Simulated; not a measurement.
# Single-point calculation, with input and output: HfBrCl₃

The run: single-point calculation of HfBrCl₃. Method and program: RKS PBE0-D4/def2-TZVPP.

The geometry comes from this level: PBE0-D4/def2-TZVP.

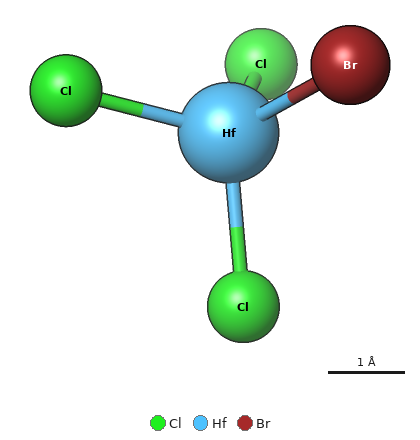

The structure as given in the input (ball-and-stick view, seen at a tilt). Sticks mark near contacts. Bond lengths as drawn: Br–Hf 2.47 Å and Cl–Hf 2.32 Å.

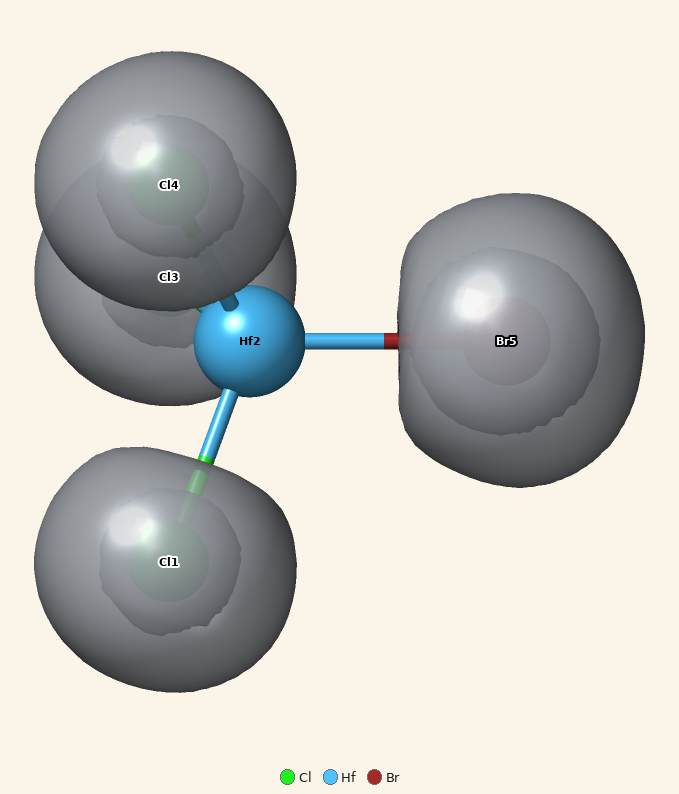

Isosurface of the electron localisation function at 0.75 (grey), seen from the side. Core shells and regions of very low density are left out. Values along some short contacts: Hf–Cl (2.32 Å): the ELF peaks at about 0.85 in the valence shell of Cl, 0.8 Å from its nucleus, and is about 0.35 at the midpoint. Hf–Br (2.47 Å): the ELF peaks at about 0.80 in the valence shell of Br, 1.0 Å from its nucleus, and is about 0.45 at the midpoint.

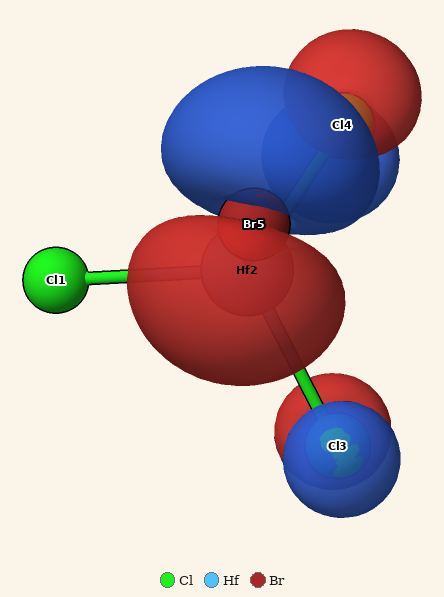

The HOMO at ±0.1 Å⁻³ᐟ² (blue and red are the two phases), seen at an oblique angle. Its energy is −9.22 eV.

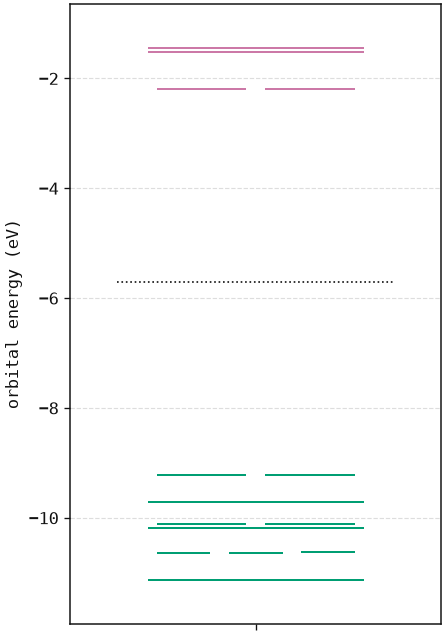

Orbital energies near the frontier; the dotted line parts filled from empty levels, and levels within 0.02 eV of each other stand side by side. Highest filled −9.22 eV, lowest empty −2.19 eV, 7.03 eV apart.

These pictures come from the run below.

The input:
```yaml
crystal:
  periodic: [false, false, false]
  atoms:
    - {symbol: Cl, position_ang: [-0.803388, -0.141168, 2.167011]}
    - {symbol: Hf, position_ang: [0.006269, -0.041774, -0.000901]}
    - {symbol: Cl, position_ang: [2.026911, -1.168195, -0.117026]}
    - {symbol: Cl, position_ang: [-1.513735, -1.042905, -1.433598]}
    - {symbol: Br, position_ang: [0.333841, 2.320442, -0.656985]}
basis:
  gaussian: {orbitals: def2-TZVPP}
hamiltonian: {xc: pbe0, dispersion: d4}
output: {orbitals: {seedname: orbitals}}
```

Launch command:
```bash
dft run in.yaml --threads 4 --pin off --events-out ev --progress --plain --max-ram 10444MiB
```

The program's output:
```
Functional definition: PBE0
  name "PBE0"
  cite "Adamo & Barone, J. Chem. Phys. 110, 6158 (1999) doi:10.1063/1.478522"
  cite "Perdew, Burke & Ernzerhof, Phys. Rev. Lett. 77, 3865 (1996) doi:10.1103/PhysRevLett.77.3865"
  parent pbe
  parameter a = 0.25
  parameter kappa = 0.804
  parameter beta = 0.06672455060314922
  exchange = (1 - a)*pbe_x(kappa = kappa, mu = beta*pi^2/3) + a*exact_x
  correlation = pbe_c(beta = beta)
1792 factors; their error is unknown
mean field evaluation 1: about -108908.6477 eV, gradient 2.4e1 eV
mean field evaluation 2: about -108906.2686 eV, gradient 4.0e1 eV
mean field evaluation 4: about -108909.9879 eV, gradient 1.7e0 eV
mean field evaluation 8: about -108909.9958 eV, gradient 2.8e-2 eV
mean field evaluation 16: about -108910.5370 eV, gradient 3.6e-5 eV
mean field -108910.53704504 eV, -4002.3884141919 hartree, gradient 3.6e-5 eV, S^2 0.000000; 0 other end points of the search recorded, 0 dependent functions left out
reference -108910.53707686 eV, -4002.3884153612 hartree; 49, 49 occupied and 181, 181 virtual orbitals, 1792 factors
Total energy: -108910.72402120 eV, -4002.3952854389 hartree
```

Key numbers:

```tsv
quantity	value
outcome	converged
total energy	−108910.7240 eV
mean-field energy	−108910.5371 eV
dispersion energy	−0.1869 eV
SCF solution under orbital rotations	stable
HOMO	−9.22 eV
LUMO	−2.19 eV
hardware	4 threads of Arm Neoverse V1, 23 GiB of memory available, shared host
wall time	6 s (CPU time 22 s)
peak memory	0.97 GiB
```
